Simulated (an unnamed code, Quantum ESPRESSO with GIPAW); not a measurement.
**Solid-state NMR of P2O5 by GIPAW**

Wanted: NMR shieldings and quadrupolar couplings for each site of P2O5.

Program: Quantum ESPRESSO with GIPAW 8.0dev (patched build). Level of theory: DFT, PBEsol, plane-wave PAW (pslibrary 1.0.0 recipes), scalar-relativistic, GIPAW; a patched development version of the program. Results are calculated unless marked as measured.

## (1) The structure

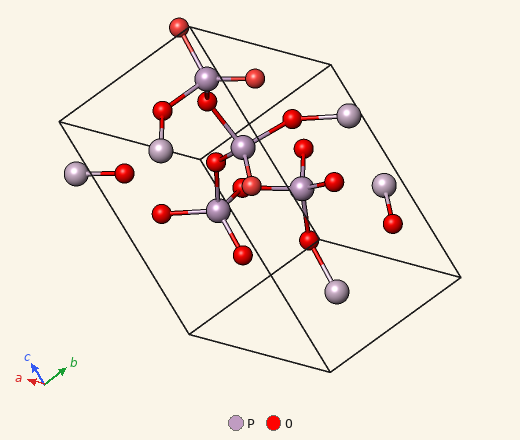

The starting structure, seen slightly off an axis (phosphorus pink, oxygen red). Some periodic images of atoms are drawn too.

The cell is an entry of the Crystallography Open Database; it need not be the form that is stable at ambient conditions.

This structure had its atoms relaxed beforehand (DFT, PBEsol, plane-wave PAW (pslibrary 1.0.0 recipes), Quantum ESPRESSO with GIPAW), starting from the database entry, since shieldings follow bond lengths closely.

## (2) Ground state

The shielding is a linear response of the occupied states, which this run provides. It is converged far beyond what an energy needs, since the response uses the wavefunctions themselves. No empty states are asked for: the response is solved without them. The mesh has a spacing of 0.50 Å⁻¹ at most, and the FFT grid is set by hand so that the symmetry maps it on itself, as gipaw.x requires. The PAW files were made with ld1.x from the pslibrary 1.0.0 recipes, with GIPAW reconstruction switched on.

Input file scf.in:

```
&control
  calculation = 'scf'
  prefix = 'x'
  outdir = './tmp/'
  pseudo_dir = './'
/
&system
  ibrav = 0
  nat = 14
  ntyp = 2
  ecutwfc = 55
  ecutrho = 330
  nbnd = 40
  nr1 = 108
  nr2 = 108
  nr3 = 108
/
&electrons
  conv_thr = 1.0d-10
  mixing_beta = 0.7
  electron_maxstep = 100
/
ATOMIC_SPECIES
  P 30.974 P.pbesol-n-kjpaw_psl.1.0.0-gipaw.UPF
  O 15.999 O.pbesol-n-kjpaw_psl.1.0.0-gipaw.UPF
CELL_PARAMETERS angstrom
  0.00000000 8.15700000 2.63250000
  4.05750000 0.00000000 2.63250000
  4.05750000 8.15700000 0.00000000
ATOMIC_POSITIONS crystal
  P 0.74204196 0.76036028 0.90712839
  P 0.76036028 0.74204196 0.59046937
  P 0.34287161 0.65953063 0.50795804
  P 0.65953063 0.34287161 0.48963972
  O 0.60277782 0.60277782 0.89722218
  O 0.35277782 0.35277782 0.64722218
  O 0.97515670 0.56836417 0.80212215
  O 0.56836417 0.97515670 0.65435698
  O 0.44787785 0.59564302 0.27484330
  O 0.59564302 0.44787785 0.68163583
  O 0.87599998 0.10129910 0.73350229
  O 0.10129910 0.87599998 0.28919864
  O 0.51649771 0.96080136 0.37400002
  O 0.96080136 0.51649771 0.14870090
K_POINTS automatic
  3 3 3 0 0 0
```

On the command line:

```sh
$ mpirun -np 4 pw.x -nk 4 -in scf.in > scf.out
```

Output:

```text
using ibrav=0 with symmetry is DISCOURAGED, use correct ibrav instead

     bravais-lattice index     =            0
     lattice parameter (alat)  =      16.1974  a.u.
     unit-cell volume          =    1175.9368 (a.u.)^3
     number of atoms/cell      =           14
     number of atomic types    =            2
     number of electrons       =        80.00
     number of Kohn-Sham states=           40
     kinetic-energy cutoff     =      55.0000  Ry
     charge density cutoff     =     330.0000  Ry
     scf convergence threshold =      1.0E-10
     mixing beta               =       0.7000
     number of iterations used =            8  plain     mixing
     Exchange-correlation= SLA-PW-PSX-PSC
                           (   1   4  10   8   0   0   0)
[...]
P                 5.00    30.97400     P ( 1.00)
     O                 6.00    15.99900     O ( 1.00)

      4 Sym. Ops. (no inversion) found ( 2 have fractional translation)
[...]
number of k points=     8
[...]
Dense  grid:   119117 G-vectors     FFT dimensions: ( 108, 108, 108)

     Smooth grid:    64875 G-vectors     FFT dimensions: (  80,  48,  96)

     Check: negative core charge=   -0.000004

     Initial potential from superposition of free atoms

     starting charge      79.9994, renormalised to      80.0000
     Starting wfcs are   56 randomized atomic wfcs

     Self-consistent Calculation

     iteration #  1     ecut=    55.00 Ry     beta= 0.70
     Davidson diagonalization with overlap
     ethr =  1.00E-02,  avg # of iterations =  2.0

     total energy              =    -625.67277846 Ry
     estimated scf accuracy    <       4.97602418 Ry

     iteration #  2     ecut=    55.00 Ry     beta= 0.70
     Davidson diagonalization with overlap
     ethr =  6.22E-03,  avg # of iterations =  9.1

     total energy              =    -628.57093886 Ry
     estimated scf accuracy    <       4.39554509 Ry

     iteration #  3     ecut=    55.00 Ry     beta= 0.70
     Davidson diagonalization with overlap
     ethr =  5.49E-03,  avg # of iterations =  2.0

     total energy              =    -628.46253221 Ry
     estimated scf accuracy    <       1.27233883 Ry

[...]
total energy              =    -629.59849082 Ry
[...]
iteration # 39     ecut=    55.00 Ry     beta= 0.70
     Davidson diagonalization with overlap
     ethr =  1.10E-12,  avg # of iterations =  4.2

     total energy              =    -629.59849082 Ry
     estimated scf accuracy    <          1.4E-09 Ry

     iteration # 40     ecut=    55.00 Ry     beta= 0.70
     Davidson diagonalization with overlap
     ethr =  1.10E-12,  avg # of iterations =  5.4

     End of self-consistent calculation
     [one-electron energies left out]

!    total energy              =    -629.59849082 Ry
     total all-electron energy =     -4233.024226 Ry
     estimated scf accuracy    <          5.3E-12 Ry

     The total energy is the sum of the following terms:
     one-electron contribution =    -180.31514587 Ry
     hartree contribution      =     133.21884965 Ry
     xc contribution           =     -92.37193307 Ry
     ewald contribution        =    -235.13803398 Ry
     one-center paw contrib.   =    -254.99222755 Ry

     convergence has been achieved in  40 iterations
[...]
JOB DONE.
```

The job ended after 4 min (4 MPI ranks of Arm Neoverse V1, shared host; peak memory 1.4 GiB; 16 min of CPU time).

It converged in 40 cycles to an estimated accuracy of 5e-12 Ry, on 8 irreducible k-points.

## (3) Magnetic response

The job finds the current that a weak uniform field induces (applied as a long wave, q_gipaw) and the field that this current makes at each nucleus. On atoms with p or d valence electrons much of the paramagnetic part arises close to the nucleus, where the PAW partial waves rebuild the true states. pawproj makes the reconstruction use the PAW data sets' own projectors.

Input file nmr.in:

```
&inputgipaw
  job = 'nmr'
  prefix = 'x'
  tmp_dir = './tmp/'
  restart_mode = 'from_scratch'
  verbosity = 'low'
  q_gipaw = 0.01
  spline_ps = .true.
  conv_threshold = 1.0d-11
  use_nmr_macroscopic_shape = .false.
  pawproj(1) = .true.
  pawproj(2) = .true.
/
```

On the command line:

```sh
$ mpirun -np 4 gipaw.x -in nmr.in > nmr.out
```

Output:

```text
[banner, memory and clock lines left out]
[a note of our patched build left out]

     Parallelizing q-star over 1 images

     IMPORTANT: XC functional enforced from input :
     Exchange-correlation= PBESOL
                           (   1   4  10   8   0   0   0)
     Any further DFT definition will be discarded
     Please, verify this is what you really want

     Check: negative core charge=   -0.000004
[...]
alpha_pv=     44.4249 eV

     spline_ps is .false., expect some extrapolation errors

     q-space interpolation up to    66.00 Rydberg

     GIPAW job: nmr
     NMR macroscopic correction: no
[...]
Computing the magnetic susceptibility     isolve=0    ethr=  0.1000E-10
     Starting from scratch
     k-point #    1 of     8      pool #  1    cpu time:       1.7
[...]
End of magnetic susceptibility calculation

     f-sum rule (1st term):
           -76.2457          0.0000          0.0000
            -0.0000        -76.2227          0.0000
             0.0000          0.0000        -76.2113

     f-sum rule (2nd term):
            -1.9337         -0.0000          0.0000
            -0.0000         -1.9198          0.0000
            -0.0000          0.0000         -1.9479

     f-sum rule (should be   -78.1384):
           -78.1794          0.0000          0.0000
            -0.0000        -78.1425          0.0000
             0.0000          0.0000        -78.1593

[... susceptibilities left out ...]
     Contributions to the NMR chemical shifts: -------------------------------

     Macroscopic shape contribution in ppm:                    0.00
             0.0000          0.0000          0.0000
             0.0000          0.0000          0.0000
             0.0000          0.0000          0.0000

     Core contribution in ppm:

     Atom  1  P   pos: (  0.789362  1.569462  0.461434)  core sigma:         907.87
     Atom  2  P   pos: (  0.630789  1.285541  0.461434)  core sigma:         907.87
     Atom  3  P   pos: (  0.552670  0.809707  0.307868)  core sigma:         907.87
     Atom  4  P   pos: (  0.394097  1.093628  0.307868)  core sigma:         907.87
     Atom  5  O   pos: (  0.710075  1.427501  0.370263)  core sigma:         270.50
     Atom  6  O   pos: (  0.473384  0.951667  0.216698)  core sigma:         270.50
     Atom  7  O   pos: (  0.648766  1.691378  0.474063)  core sigma:         270.50
     Atom  8  O   pos: (  0.771385  1.163624  0.474063)  core sigma:         270.50
     Atom  9  O   pos: (  0.412074  0.687790  0.320497)  core sigma:         270.50
     Atom 10  O   pos: (  0.534693  1.215545  0.320497)  core sigma:         270.50
     Atom 11  O   pos: (  0.395181  1.531711  0.300158)  core sigma:         270.50
     Atom 12  O   pos: (  0.551586  0.371624  0.300158)  core sigma:         270.50
     Atom 13  O   pos: (  0.631873  0.847458  0.453724)  core sigma:         270.50
     Atom 14  O   pos: (  0.314894  1.055877  0.453724)  core sigma:         270.50

     Bare contribution in ppm:

     Atom  1  P   pos: (  0.789362  1.569462  0.461434)  bare sigma:         -38.35
[...]
Atom  2  P   pos: (  0.630789  1.285541  0.461434)  bare sigma:         -38.35
[...]
Atom  3  P   pos: (  0.552670  0.809707  0.307868)  bare sigma:         -38.35
[...]
Atom  4  P   pos: (  0.394097  1.093628  0.307868)  bare sigma:         -38.35
[...]
Atom  5  O   pos: (  0.710075  1.427501  0.370263)  bare sigma:          27.36
[...]
Atom  6  O   pos: (  0.473384  0.951667  0.216698)  bare sigma:          27.36
[...]
Atom  7  O   pos: (  0.648766  1.691378  0.474063)  bare sigma:          30.75
[...]
Atom  8  O   pos: (  0.771385  1.163624  0.474063)  bare sigma:          30.75
[...]
Atom  9  O   pos: (  0.412074  0.687790  0.320497)  bare sigma:          30.75
[...]
Atom 10  O   pos: (  0.534693  1.215545  0.320497)  bare sigma:          30.75
[...]
Atom 11  O   pos: (  0.395181  1.531711  0.300158)  bare sigma:          33.05
[...]
Atom 12  O   pos: (  0.551586  0.371624  0.300158)  bare sigma:          33.05
[...]
Atom 13  O   pos: (  0.631873  0.847458  0.453724)  bare sigma:          33.05
[...]
Atom 14  O   pos: (  0.314894  1.055877  0.453724)  bare sigma:          33.05
[...]
Diamagnetic contribution in ppm:

     Atom  1  P   pos: (  0.789362  1.569462  0.461434)  dia sigma:          -2.04
[...]
Atom  2  P   pos: (  0.630789  1.285541  0.461434)  dia sigma:          -2.04
[...]
Atom  3  P   pos: (  0.552670  0.809707  0.307868)  dia sigma:          -2.04
[...]
Atom  4  P   pos: (  0.394097  1.093628  0.307868)  dia sigma:          -2.04
[...]
Atom  5  O   pos: (  0.710075  1.427501  0.370263)  dia sigma:          18.04
[...]
Atom  6  O   pos: (  0.473384  0.951667  0.216698)  dia sigma:          18.04
[...]
Atom  7  O   pos: (  0.648766  1.691378  0.474063)  dia sigma:          18.30
[...]
Atom  9  O   pos: (  0.412074  0.687790  0.320497)  para sigma:           3.77
[...]
Atom 10  O   pos: (  0.534693  1.215545  0.320497)  para sigma:           3.77
[...]
Atom 11  O   pos: (  0.395181  1.531711  0.300158)  para sigma:          12.59
[...]
Atom 12  O   pos: (  0.551586  0.371624  0.300158)  para sigma:          12.59
[...]
Atom 13  O   pos: (  0.631873  0.847458  0.453724)  para sigma:          12.59
[...]
Atom 14  O   pos: (  0.314894  1.055877  0.453724)  para sigma:          12.59
[...]
Paramagnetic US occ-occ contribution in ppm:

     Atom  1  P   pos: (  0.789362  1.569462  0.461434)  para_oo sigma:          -4.58
[...]
Atom  2  P   pos: (  0.630789  1.285541  0.461434)  para_oo sigma:          -4.58
[...]
Atom  3  P   pos: (  0.552670  0.809707  0.307868)  para_oo sigma:          -4.58
[...]
Atom  4  P   pos: (  0.394097  1.093628  0.307868)  para_oo sigma:          -4.58
[...]
Atom  5  O   pos: (  0.710075  1.427501  0.370263)  para_oo sigma:          -3.97
[...]
Atom  6  O   pos: (  0.473384  0.951667  0.216698)  para_oo sigma:          -3.97
[...]
Atom  7  O   pos: (  0.648766  1.691378  0.474063)  para_oo sigma:          -3.99
[...]
Atom  8  O   pos: (  0.771385  1.163624  0.474063)  para_oo sigma:          -3.99
[...]
Atom  9  O   pos: (  0.412074  0.687790  0.320497)  para_oo sigma:          -3.99
[...]
Atom 10  O   pos: (  0.534693  1.215545  0.320497)  para_oo sigma:          -3.99
[...]
Atom 11  O   pos: (  0.395181  1.531711  0.300158)  para_oo sigma:          -5.50
[...]
Atom 12  O   pos: (  0.551586  0.371624  0.300158)  para_oo sigma:          -5.50
[...]
Atom 13  O   pos: (  0.631873  0.847458  0.453724)  para_oo sigma:          -5.50
[...]
Atom 14  O   pos: (  0.314894  1.055877  0.453724)  para_oo sigma:          -5.50
[...]
Paramagnetic US L_R Q_R contribution in ppm:

     Atom  1  P   pos: (  0.789362  1.569462  0.461434)  para_lq sigma:          27.78
[...]
Atom  2  P   pos: (  0.630789  1.285541  0.461434)  para_lq sigma:          27.78
[...]
Atom  3  P   pos: (  0.552670  0.809707  0.307868)  para_lq sigma:          27.78
[...]
Atom  4  P   pos: (  0.394097  1.093628  0.307868)  para_lq sigma:          27.78
[...]
Atom  5  O   pos: (  0.710075  1.427501  0.370263)  para_lq sigma:        -206.43
[...]
Atom  6  O   pos: (  0.473384  0.951667  0.216698)  para_lq sigma:        -206.43
[...]
Atom  7  O   pos: (  0.648766  1.691378  0.474063)  para_lq sigma:        -206.16
[...]
Atom  8  O   pos: (  0.771385  1.163624  0.474063)  para_lq sigma:        -206.16
[...]
Atom  9  O   pos: (  0.412074  0.687790  0.320497)  para_lq sigma:        -206.16
[...]
Atom 10  O   pos: (  0.534693  1.215545  0.320497)  para_lq sigma:        -206.16
[...]
Atom 11  O   pos: (  0.395181  1.531711  0.300158)  para_lq sigma:        -210.82
[...]
Atom 12  O   pos: (  0.551586  0.371624  0.300158)  para_lq sigma:        -210.82
[...]
Atom 13  O   pos: (  0.631873  0.847458  0.453724)  para_lq sigma:        -210.82
[...]
Atom 14  O   pos: (  0.314894  1.055877  0.453724)  para_lq sigma:        -210.82
[...]
Total NMR chemical shifts in ppm: ---------------------------------------
     (adopting the Simpson convention for anisotropy and asymmetry)-----------

     Atom  1  P   pos: (  0.789362  1.569462  0.461434)  Total sigma:         323.77
           299.6855        -26.2774        115.1614
           -21.8421        245.8127        -60.7254
           109.2924        -49.2023        425.8103

     P       1    anisotropy:    272.12    eta:    0.0759
[...]
Atom  2  P   pos: (  0.630789  1.285541  0.461434)  Total sigma:         323.77
[... its tensor is left out ...]
     Atom  3  P   pos: (  0.552670  0.809707  0.307868)  Total sigma:         323.77
[... its tensor is left out ...]
     Atom  4  P   pos: (  0.394097  1.093628  0.307868)  Total sigma:         323.77
[... its tensor is left out ...]
     Atom  5  O   pos: (  0.710075  1.427501  0.370263)  Total sigma:         100.78
            95.2709         46.7634          0.0000
            38.4688        116.2434          0.0000
             0.0000          0.0000         90.8172

     O       5    anisotropy:     73.30    eta:    0.5924
[...]
Atom  6  O   pos: (  0.473384  0.951667  0.216698)  Total sigma:         100.78
[... its tensor is left out ...]
     Atom  7  O   pos: (  0.648766  1.691378  0.474063)  Total sigma:         113.17
           122.8539        -33.9158        -22.9906
           -36.9752        113.5174         18.1310
           -27.7885         18.3261        103.1404

     O       7    anisotropy:     83.32    eta:    0.1459
[...]
Atom  8  O   pos: (  0.771385  1.163624  0.474063)  Total sigma:         113.17
[... its tensor is left out ...]
     Atom  9  O   pos: (  0.412074  0.687790  0.320497)  Total sigma:         113.17
[... its tensor is left out ...]
     Atom 10  O   pos: (  0.534693  1.215545  0.320497)  Total sigma:         113.17
[... its tensor is left out ...]
     Atom 11  O   pos: (  0.395181  1.531711  0.300158)  Total sigma:         116.98
           115.0694        -10.3915         29.1438
           -10.4520         93.3551        -14.2167
            35.0464        -20.1725        142.5186

     O      11    anisotropy:     78.08    eta:    0.1163
[...]
Atom 12  O   pos: (  0.551586  0.371624  0.300158)  Total sigma:         116.98
[... its tensor is left out ...]
     Atom 13  O   pos: (  0.631873  0.847458  0.453724)  Total sigma:         116.98
[... its tensor is left out ...]
     Atom 14  O   pos: (  0.314894  1.055877  0.453724)  Total sigma:         116.98
[... its tensor is left out ...]
```

Run time: 17 min. Hardware: 4 MPI ranks; peak memory 1.2 GiB; 66 min of CPU time.

The f-sum rule is met to 0.041 of 78.1 (0.05 %). Converged shieldings require that this miss be small, but a small miss does not prove them.

From the symmetric part of each tensor, with principal values σ11 ≤ σ22 ≤ σ33: σ_iso is their mean, the span is σ33 − σ11 and the skew 3(σ_iso − σ22)/span. (gipaw.x prints an anisotropy in another convention.)

| site | atom no. | atoms in cell | σ_iso (ppm) | span (ppm) | skew |
| --- | --- | --- | --- | --- | --- |
| P | 1 | 4 | 323.8 | 279.0 | 0.90 |
| O(1) | 5 | 2 | 100.8 | 87.8 | 0.34 |
| O(2) | 7 | 4 | 113.2 | 87.4 | 0.81 |
| O(3) | 11 | 4 | 117.0 | 81.1 | 0.85 |

The macroscopic shape term is switched off. For a spherical sample the valence susceptibility of this run would add about 8 ppm to every site, a rough estimate, since the susceptibility converges slowly and lacks part of the PAW terms. Differences within the crystal don't depend on it, but shieldings of different compounds can't be compared to better than a few ppm without it.

In this run the largest span is that of P (site symmetry 1), with principal values 226.2, 239.9 and 505.2 ppm. On O(3) the most shielded direction lies 5° off its short bond to P: a field along the bond can't mix the bonding orbital with those across it, so the paramagnetic term is smallest there.

How the isotropic values are made up (ppm). The core part is that of the free atom's core; bare is the current of the smooth valence states; the last two are what the PAW spheres add to the diamagnetic and the paramagnetic current:

| site | core | bare | reconstruction, dia | reconstruction, para |
| --- | --- | --- | --- | --- |
| P | 907.9 | -38.3 | -2.0 | -543.7 |
| O(1) | 270.5 | 27.4 | 18.0 | -215.1 |
| O(2) | 270.5 | 30.8 | 18.3 | -206.4 |
| O(3) | 270.5 | 33.1 | 17.2 | -203.7 |

(Continued in part 2 of 2.)

[Banner, clock, file and message-heading lines were taken out of the pw.x and gipaw.x logs.]

[Logs are printed without paths, hosts, clocks, repeated set-up lines and the standing remarks that a program may print on its own settings, such as how far it seeks lower states.]

[Hosts, paths, dates, database ids (printed as entryN), source tags and the programs' standing remarks are cut or masked in the printed files.]

[Where no reference line passes its bar on scatter, no shift is given, so a measured shift of this compound may stand uncompared.]
